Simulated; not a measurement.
# Phonons of BaTi2Bi2O (P4/mmm), part 2 of 2

The plan: relax BaTi2Bi2O (P4/mmm), check its phonons, and, if the lattice is stable, compute its Eliashberg function and ρ(T).

DFT PBEsol, scalar-relativistic, plane waves, PAW; PAW set soft_1.

So far. Step 2 (Relaxing cell and atoms): The largest force is now 0.0012 eV/Å and the largest stress component 0.025 GPa. Step 3 (Relaxing tightly for phonons): The largest force is now 2.8e-5 eV/Å and the largest stress component 0.0031 GPa, small enough for phonons. The relaxed cell has a = 4.052, c = 8.474 Å (conventional setting).

### 4. Phonons: q 2×2×1, k 4×4×2

Before any scattering is computed, the phonons show whether the structure is a minimum.

input.yaml reads:

```yaml
crystal:
  lattice:
    - [4.0523746416, 0.0, 0.0]
    - [0.0, 4.0523746416, 0.0]
    - [0.0, 0.0, 8.4744069899]
  atoms:
    - { symbol: Ba, position: [0.5, 0.5, 0.5] }
    - { symbol: Ti, position: [0.0, 0.5, 0.0] }
    - { symbol: Ti, position: [0.5, 0.0, 0.0] }
    - { symbol: Bi, position: [0.0, 0.0, 0.2498079491] }
    - { symbol: Bi, position: [0.0, 0.0, 0.7501920509] }
    - { symbol: O, position: [0.5, 0.5, 0.0] }
kpoints:
  mp_grid: { grid: [4, 4, 2] }
hamiltonian:
  xc: pbesol
  pseudopotentials: { kind: paw, paw: { folder: soft_1 }, xc_functional: pbe }
scf:
  occupations: { method: methfessel_paxton, width: 0.2 }
output:
  eigenvalues: true
phonons:
  method: dfpt
  qmesh: [2, 2, 1]
  temperatures: { t_max: 1000, t_step: 50 }
  qpath:
    path:
      - [[0.0, 0.0, 0.0], [0.0, 0.5, 0.0], [0.5, 0.5, 0.0], [0.0, 0.0, 0.0], [0.0, 0.0, 0.5], [0.0, 0.5, 0.5], [0.5, 0.5, 0.5], [0.0, 0.0, 0.5]]
      - [[0.0, 0.5, 0.0], [0.0, 0.5, 0.5]]
      - [[0.5, 0.5, 0.0], [0.5, 0.5, 0.5]]
    npoints: 10
```

The run is started by

```bash
$ dft run input.yaml --threads 8 --pin off --max-ram 20480MiB --backend cpu --events-out ev --progress --plain --runs-dir out
```

Numbers of over 12 decimals in the logs are rounded to 6 here.

The program printed:

```text
[...]
Crystal: 6 atoms, lattice volume = 139.165 Å³
Basis set: ecut = 420 eV, 2733 PW (Γ), exchange–correlation on 60×60×120 points (8 copies of the dense FFT grid, shifted against one another)
Bands: 42, of which v1, the nominal top of the filled ones, is band 35 counted from 1 (34 counted from 0)
Symmetry: 16 space group operations
k-points: 12 of 32
[...]
SCF iter   1: F=—  HF=-35874.923234 eV  |F-HF|=—  |Δ(HF+E_count)|=         —  Δρ=1.24e-1  dr2=1.20e2  ethr=3.10e-3  ⟨swp⟩=10.4  Hψ=2426  notcnv=0
[...]
SCF iter  15: F=-35865.537284 eV  HF=-35865.537284 eV  |F-HF|=1.46e-11  |Δ(HF+E_count)|=  1.46e-11  S|Δr|=    0.00e0  Δρ=3.41e-8  dr2=2.37e-12  ethr=1.00e-12  ⟨swp⟩=12.0  Hψ=2706  notcnv=0
SCF 1 converged in 15 iterations: F = -35865.537284 eV  dr2 = 2.37e-12
[...]
phonons: the bands overlap, so this run is a metal and interpolates without the dipole-dipole term. If the crystal is really an insulator or semiconductor, its LO-TO splitting is missing
NSCF: frozen V_eff on 12 k-points
[...]
DFPT response loops at q = (0, 0, 0) (fractional): preconditioner auto → Kerker (q_TF=auto, 2.433 Å⁻¹) (partly filled bands, converged f_vac=0.000); β = 1.00, the filter's whole step (`scf.mixing.beta` (0.50) is not read by the response loops under this deck's `scf.mixing.preconditioner`; to damp them name `kerker` or `kerker_dos`, under which they read `scf.mixing.beta`, and type it under 1.00, their step now; both keys bind the ground state too); Anderson in place of MSR1; while a model of the screening serves, it and β = 1 on shorter waves in the place of filter and β
[...]
SCF converged after 15 iterations
Stability not checked: this state was not tested for a lower state beside it, because cold or Methfessel-Paxton smearing, or corrected tetrahedra, fill the levels in a way that the test cannot read (fill_not_monotonic; see scf.lower_state_search)
Free energy (F): -35865.537284 eV
[...]
Internal energy: -35865.533767 eV  (E = F + TS)
E sigma→0 (E₀):  -35865.536405 eV
Entropy (-TS):   -0.003517 eV (-0.586 meV/atom)
Fermi energy:    12.093362 eV
Step filling:    the computed levels leave a gap of 0.0049 eV = 0.0 smearing widths at the electron count; against every level under it full and every level over it empty, smearing changes F+E_penalty+E_count by -3.470 meV and its σ→0 estimate by -2.591 meV
[...]
--- Band table (eV; the first three rows and the last of 12) ---
  k-point 0: bands = [... 31 lower, 10.4339, 10.6742, 11.6522, 11.9199, 12.2754, 12.2754, 12.8486, 13.1750, ... 3 higher]
  k-point 1: bands = [... 31 lower, 10.2073, 10.4339, 11.6082, 11.7879, 11.7879, 12.0664, 12.5919, 13.2093, ... 3 higher]
  k-point 2: bands = [... 31 lower, 10.4426, 10.7956, 10.8500, 11.2261, 12.3625, 12.8281, 12.8633, 13.1761, ... 3 higher]
  k-point 11: bands = [... 31 lower, 9.5870, 9.5870, 10.1972, 11.7802, 11.7802, 13.3581, 13.3581, 13.4806, ... 3 higher]
--- Phonons (Γ-DFPT): 9 representative perturbations + reference (Σ response iterations 47) ---
  ASR residual: 1.109e-4 → 0.000e0 eV/Å²; symmetrization residual: 2.288e-6 eV/Å²
  ASR residual per site (eV/Å²): 3.99e-6 4.79e-5 4.79e-5 9.39e-6 9.39e-6 1.11e-4
  Γ frequencies (cm⁻¹): 0.00 0.00 0.00 56.05 56.05 72.37 75.78 75.78 106.36 106.36 112.81 204.66 217.19 266.55 266.55 291.48 512.22 512.22
--- Phonons (arbitrary-q DFPT): 3 irreducible q on the 2×2×1 mesh ---
  q = [0.0000, 0.0000, 0.0000] (star 1, of the zone-centre solve; hermiticity 3.45e-7, symmetrization 8.61e-13): -0.00 -0.00 0.00 56.05 56.05 72.37 75.78 75.78 106.36 106.36 112.81 204.66 217.19 266.55 266.55 291.48 512.22 512.22
  q = [0.0000, -0.5000, 0.0000] (star 2, 15 solved perturbations in 162 linear systems a pass and spin channel, the states on 18 of 32 k-point pairs; hermiticity 3.68e-7, symmetrization 3.67e-14): -27.74 -4.93 45.85 59.99 69.27 70.46 76.15 86.97 88.40 89.07 111.58 169.39 204.01 210.01 224.18 276.17 499.08 537.78
[...]
sum rule: each row above includes the acoustic sum rule's correction from the zone centre's row sums; it moved no ω² by more than (1.37 cm⁻¹)²
  mesh force constants: q→R imaginary residual 5.31e-18; ASR residual 1.109e-4 → 0.000e0 eV/Å²; symmetrization residual 1.421e-14 eV/Å²
  interpolated dispersion: 93 rows × 18 modes
  density of states and harmonic sums: on the 16×16×8 q-mesh, interpolated from the force constants of a 2×2×1 supercell (no non-analytic term)
  largest difference from the sums on the solved wave vectors: F 2.67e-1 eV, S 3.60e-4 and C_V 9.28e-5 eV/K
  zero-point energy: 0.186631 eV/cell   skipped modes (ω ≤ 0): 204, of them read as no rigid motion or as one in doubt: 201 (9.209e-1 modes/cell left out, lowest -120.24 cm⁻¹)   left out of the sums: 5.12e-2 of the cell's modes: C_V's classical limit lies that fraction below 3 k_B per atom; for a crystal, a wire or a layer, F and S can be off by more, and a phonons.interpolated_qmesh denser along its periods is the remedy for the sampling
```

Wall time 66 s (8 threads of Arm Neoverse V1, shared host); peak memory 2.7 GiB; 7.4 min of CPU time.

In the SCF lines HF is the Harris–Foulkes energy and dr2 the Hartree energy of the density residual, in eV; the loop may stop once dr2 is under the threshold and the program's other checks hold. Hψ counts applications of the Hamiltonian.

This step gave:

```
share of imaginary modes in the plain interpolation between solved wavevectors : 0.0519
highest frequency, solved or plainly interpolated                              : 537.8 cm⁻¹
```

Solved on the 2×2×1 mesh alone; all other wavevectors are interpolated, and an axis with one point has no dispersion of its own. Phonon branches along the path, in cm⁻¹:

| point | branch 1 | branch 2 | branch 3 | branch 4 | branch 15 | branch 16 | branch 17 | branch 18 |
| --- | --- | --- | --- | --- | --- | --- | --- | --- |
| Γ | 0 | 0 | 0 | 56 | 266 | 292 | 512 | 512 |
| X | -28 | -5 | 46 | 60 | 224 | 276 | 499 | 538 |
| M | -120 | 49 | 67 | 67 | 303 | 390 | 524 | 524 |
| Γ | 0 | 0 | 0 | 56 | 266 | 292 | 512 | 512 |
| Z | 42 | 42 | 42 | 46 | 266 | 292 | 512 | 512 |
| R | -28 | 41 | 52 | 53 | 224 | 276 | 499 | 538 |
| A | -120 | 50 | 55 | 55 | 303 | 390 | 524 | 524 |
| Z | 42 | 42 | 42 | 46 | 266 | 292 | 512 | 512 |
| jump to X | -28 | -5 | 46 | 60 | 224 | 276 | 499 | 538 |
| R | -28 | 41 | 52 | 53 | 224 | 276 | 499 | 538 |
| jump to M | -120 | 49 | 67 | 67 | 303 | 390 | 524 | 524 |
| A | -120 | 50 | 55 | 55 | 303 | 390 | 524 | 524 |

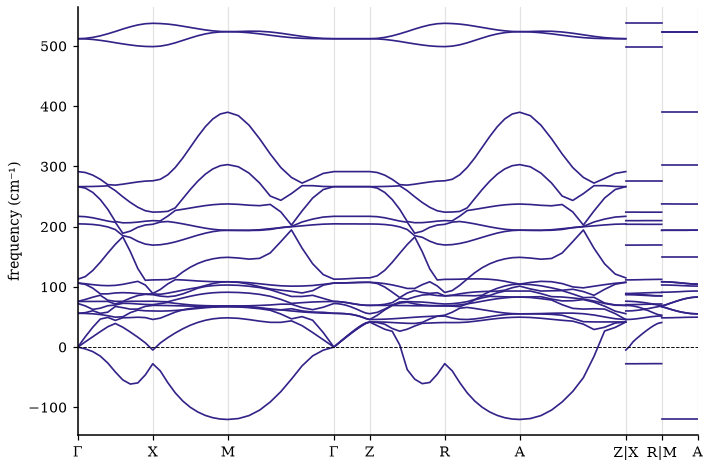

Phonon branches along the path.

Lowest modes at the softest wavevector of the mesh. The modes at q = (0.500, 0.500, 0.000) (shares of kinetic energy by element, %) (negative means imaginary):

| mode | frequency (cm⁻¹) | Ba % | Ti % | Bi % | O % |
| --- | --- | --- | --- | --- | --- |
| 1 | -120.2 | 0 | 100 | 0 | 0 |
| 2 | 48.6 | 100 | 0 | 0 | 0 |
| 3 | 67.1 | 36 | 0 | 64 | 0 |
| 4 | 67.1 | 36 | 0 | 64 | 0 |
| 5 | 68.4 | 0 | 7 | 93 | 0 |
| 6 | 68.4 | 0 | 7 | 93 | 0 |

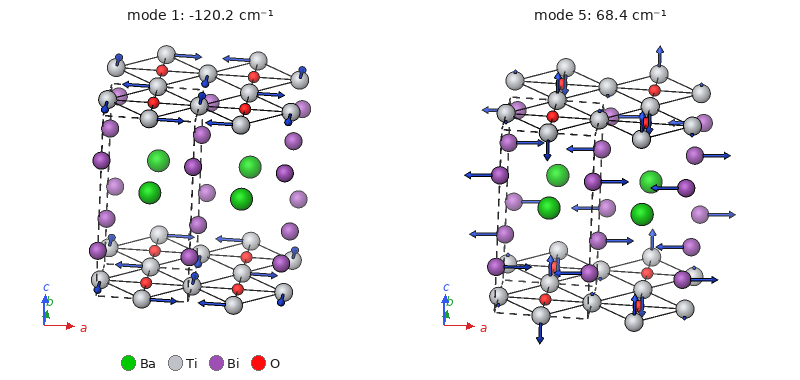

Displacement patterns of modes 1 and 5 at q = (0.500, 0.500, 0.000); arrows are exaggerated. 2×2×1 cells are drawn. Some periodic images of atoms are drawn too.

Among the solved wavevectors the lowest mode, translations apart, is -120 cm⁻¹, imaginary.

### 5. Phonons: q 2×2×1, k 6×6×3

An imaginary mode on so few k-points may come from the sampling, so the phonons are repeated with another k mesh.

Changes to input.yaml since step 4:

```diff
@@ -13,3 +13,3 @@
 kpoints:
-  mp_grid: { grid: [4, 4, 2] }
+  mp_grid: { grid: [6, 6, 3] }
 hamiltonian:
```

The mesh is denser.

The program printed:

```text
[...]
Crystal: 6 atoms, lattice volume = 139.165 Å³
Basis set: ecut = 420 eV, 2733 PW (Γ), exchange–correlation on 60×60×120 points (8 copies of the dense FFT grid, shifted against one another)
Bands: 42, of which v1, the nominal top of the filled ones, is band 35 counted from 1 (34 counted from 0)
Symmetry: 16 space group operations
k-points: 20 of 108
[...]
SCF iter   1: F=—  HF=-35875.055201 eV  |F-HF|=—  |Δ(HF+E_count)|=         —  Δρ=1.22e-1  dr2=1.16e2  ethr=3.10e-3  ⟨swp⟩=10.8  Hψ=4087  notcnv=0
[...]
SCF iter  15: F=-35865.616316 eV  HF=-35865.616316 eV  |F-HF|=0.00e0  |Δ(HF+E_count)|=    0.00e0  S|Δr|=    0.00e0  Δρ=3.37e-8  dr2=1.45e-12  ethr=1.00e-12  ⟨swp⟩=11.6  Hψ=4388  notcnv=0
SCF 1 converged in 15 iterations: F = -35865.616316 eV  dr2 = 1.45e-12
[...]
SCF converged after 15 iterations
[...]
Free energy (F): -35865.616316 eV
[...]
Internal energy: -35865.614155 eV  (E = F + TS)
E sigma→0 (E₀):  -35865.615775 eV
Entropy (-TS):   -0.002161 eV (-0.360 meV/atom)
Fermi energy:    11.985074 eV
[...]
--- Band table (eV; the first three rows and the last of 20) ---
  k-point 0: bands = [... 31 lower, 10.4202, 10.6613, 11.6568, 11.9076, 12.2861, 12.2861, 12.8386, 13.1664, ... 3 higher]
  k-point 1: bands = [... 31 lower, 10.1722, 10.4202, 11.5880, 11.9019, 11.9019, 12.0060, 12.6572, 13.1965, ... 3 higher]
  k-point 2: bands = [... 31 lower, 10.2490, 10.6157, 10.9926, 11.2531, 12.3088, 12.7083, 13.0119, 13.0178, ... 3 higher]
  k-point 19: bands = [... 31 lower, 9.4635, 9.4635, 10.1534, 11.7913, 11.7913, 13.4786, 13.5181, 13.5181, ... 3 higher]
[...]
ASR residual: 8.964e-5 → 0.000e0 eV/Å²; symmetrization residual: 6.451e-6 eV/Å²
  ASR residual per site (eV/Å²): 1.05e-5 4.75e-5 4.75e-5 1.29e-5 1.29e-5 8.96e-5
[...]
--- Phonons (arbitrary-q DFPT): 3 irreducible q on the 2×2×1 mesh ---
[...]
q = [0.0000, -0.5000, 0.0000] (star 2, 15 solved perturbations on 32 of 108 k-point pairs; hermiticity 7.77e-7, symmetrization 4.41e-14): 13.87 55.14 59.58 74.67 75.66 78.31 85.74 89.53 107.24 114.20 129.15 183.16 208.39 212.19 236.34 296.84 499.01 543.53
[...]
interpolated dispersion: 93 rows × 18 modes
[...]
```

It took 2.2 min on 8 threads; peak memory 1.2 GiB.

This step gave:

- share of imaginary modes in the plain interpolation between solved wavevectors: 0.0296
- highest frequency, solved or plainly interpolated: 543.5 cm⁻¹

Solved on the 2×2×1 mesh alone; all other wavevectors are interpolated, and an axis with one point has no dispersion of its own. The phonon branches at the labelled points (cm⁻¹):

| point | branch 1 | branch 2 | branch 3 | branch 4 | branch 15 | branch 16 | branch 17 | branch 18 |
| --- | --- | --- | --- | --- | --- | --- | --- | --- |
| Γ | 0 | 0 | 0 | 67 | 266 | 285 | 514 | 514 |
| X | 14 | 55 | 60 | 75 | 236 | 297 | 499 | 544 |
| M | -122 | 52 | 69 | 69 | 324 | 394 | 531 | 531 |
| Γ | 0 | 0 | 0 | 67 | 266 | 285 | 514 | 514 |
| Z | 40 | 40 | 46 | 48 | 266 | 285 | 514 | 514 |
| R | 40 | 56 | 57 | 66 | 236 | 297 | 499 | 544 |
| A | -122 | 52 | 58 | 58 | 324 | 394 | 531 | 531 |
| Z | 40 | 40 | 46 | 48 | 266 | 285 | 514 | 514 |
| jump to X | 14 | 55 | 60 | 75 | 236 | 297 | 499 | 544 |
| R | 40 | 56 | 57 | 66 | 236 | 297 | 499 | 544 |
| jump to M | -122 | 52 | 69 | 69 | 324 | 394 | 531 | 531 |
| A | -122 | 52 | 58 | 58 | 324 | 394 | 531 | 531 |

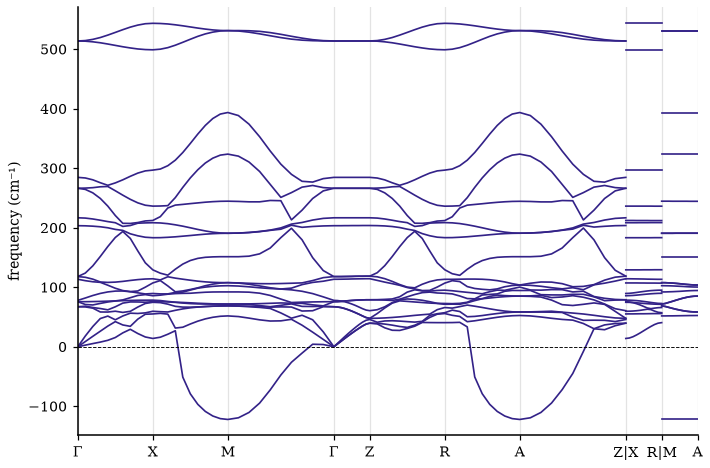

Phonon branches along the path.

Lowest modes at the softest wavevector of the mesh. The modes at q = (0.500, 0.500, 0.000) (shares of kinetic energy by element, %) (negative means imaginary):

| mode | frequency (cm⁻¹) | Ba % | Ti % | Bi % | O % |
| --- | --- | --- | --- | --- | --- |
| 1 | -122.2 | 0 | 100 | 0 | 0 |
| 2 | 51.8 | 100 | 0 | 0 | 0 |
| 3 | 68.7 | 40 | 0 | 60 | 0 |
| 4 | 68.7 | 40 | 0 | 60 | 0 |
| 5 | 71.7 | 0 | 7 | 93 | 0 |
| 6 | 71.7 | 0 | 7 | 93 | 0 |

The modes has structure finer than the step of the table below, so its rows give means over 50 cm⁻¹, whole bins alone (the curve runs from -131 to 570 cm⁻¹). Peaks (cm⁻¹: height): Ba 58.5: 0.0539; Bi 76.1: 0.106; O 243.5: 0.0416, 529.8: 0.0494; Ti 98.1: 0.0146, 151.0: 0.0257, 195.0: 0.0715, 269.9: 0.0199.

Phonopy on the run's constants, 15x15x7 mesh, Gaussian sigma 5.0 cm⁻¹. The modes by wavenumber; means over each step; values in 1/cm⁻¹/cell:

| wavenumber (cm⁻¹) | Ba | Bi | O | Ti |
| --- | --- | --- | --- | --- |
| -100 | 3.1e-7 | 7.8e-5 | 7.7e-6 | 0.00440 |
| -50 | 3.7e-5 | 6.4e-4 | 6.1e-5 | 0.00331 |
| 0 | 0.00133 | 0.00519 | 2.8e-4 | 0.00271 |
| 50 | 0.0353 | 0.0422 | 5.5e-4 | 0.00494 |
| 100 | 0.0233 | 0.0662 | 7.3e-4 | 0.00903 |
| 150 | 7.0e-5 | 8.4e-4 | 7.3e-4 | 0.0126 |
| 200 | 2.4e-5 | 0.00434 | 0.00152 | 0.0450 |
| 250 | 5.3e-6 | 3.4e-4 | 0.0175 | 0.0130 |
| 300 | 0 | 8.9e-5 | 0.00189 | 0.0158 |
| 350 | 0 | 1.3e-6 | 2.7e-4 | 0.00433 |
| 400 | 0 | 0 | 2.5e-5 | 0.00118 |
| 450 | 0 | 0 | 0 | 0 |
| 500 | 0 | 1.2e-5 | 0.0196 | 0.00291 |

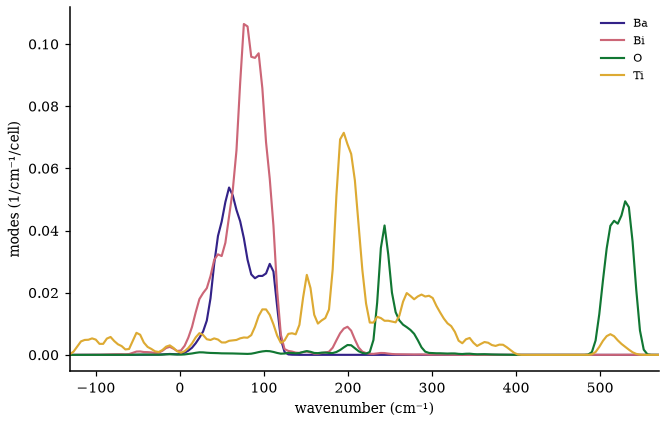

Modes, plotted against wavenumber.

No LO-TO term; unit eigenvectors of the mass-weighted matrix. Modes at Γ, with each element's share of the kinetic energy:

| mode | frequency (cm⁻¹) | symmetry | Ba % | Ti % | Bi % | O % |
| --- | --- | --- | --- | --- | --- | --- |
| 1 | 0.0 | unnamed | 21 | 14 | 63 | 2 |
| 2 | 0.0 | unnamed | 21 | 14 | 63 | 2 |
| 3 | 0.0 | unnamed | 21 | 14 | 63 | 2 |
| 4 | 67.2 | Eu | 79 | 6 | 14 | 1 |
| 5 | 67.2 | Eu | 79 | 6 | 14 | 1 |
| 6 | 75.7 | Eg | 0 | 0 | 100 | 0 |
| 7 | 75.7 | Eg | 0 | 0 | 100 | 0 |
| 8 | 77.9 | A2u | 79 | 6 | 14 | 2 |
| 9 | 113.4 | A1g | 0 | 0 | 100 | 0 |
| 10 | 117.9 | Eu | 0 | 69 | 23 | 8 |
| 11 | 117.9 | Eu | 0 | 69 | 23 | 8 |
| 12 | 203.4 | A2u | 0 | 63 | 24 | 13 |
| 13 | 216.7 | B2u | 0 | 100 | 0 | 0 |
| 14 | 266.3 | Eu | 0 | 95 | 0 | 5 |
| 15 | 266.3 | Eu | 0 | 95 | 0 | 5 |
| 16 | 284.6 | A2u | 0 | 17 | 0 | 83 |
| 17 | 513.8 | Eu | 0 | 16 | 0 | 84 |
| 18 | 513.8 | Eu | 0 | 16 | 0 | 84 |

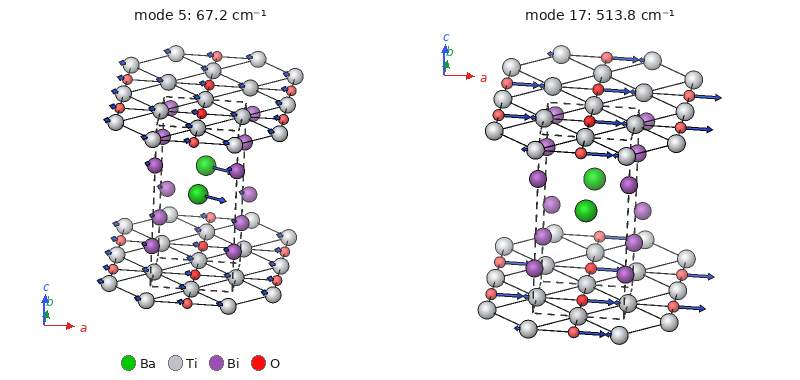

Displacement patterns of modes 5 and 17 at Γ; arrows are exaggerated. 1×2×1 cells are drawn. Some periodic images of atoms are drawn too.

Among the solved wavevectors the lowest mode, translations apart, is -122 cm⁻¹, imaginary.

### 6. What came out

```json
{
 "phonon run of the rows without a label of their own": "PBEsol, q 2×2×1, k 6×6×3",
 "softest mode on the q mesh": "-122 cm⁻¹ at q = (0.5, 0.5, 0)",
 "highest frequency, solved or plainly interpolated": "544 cm⁻¹"
}
```

What this shows: The lattice is dynamically unstable at this level: a mode at q = (0.5, 0.5, 0) is imaginary, 122i cm⁻¹, so no harmonic coupling constant or resistivity is defined for this structure. These meshes are coarse, and single modes of a metal can move by tens of cm⁻¹ with the k mesh. Spin–orbit coupling, left out here, matters for Bi. The phonon runs are not spin-polarised. The PAW files were made for PBE; under other functionals the run regenerates their frozen core.

[Logs are printed without paths, hosts, clocks, repeated set-up lines and the standing remarks that a program may print on its own settings, such as how far it seeks lower states.]

[Hosts, paths, dates, database ids (printed as entryN), source tags and the programs' standing remarks are cut or masked in the printed files.]
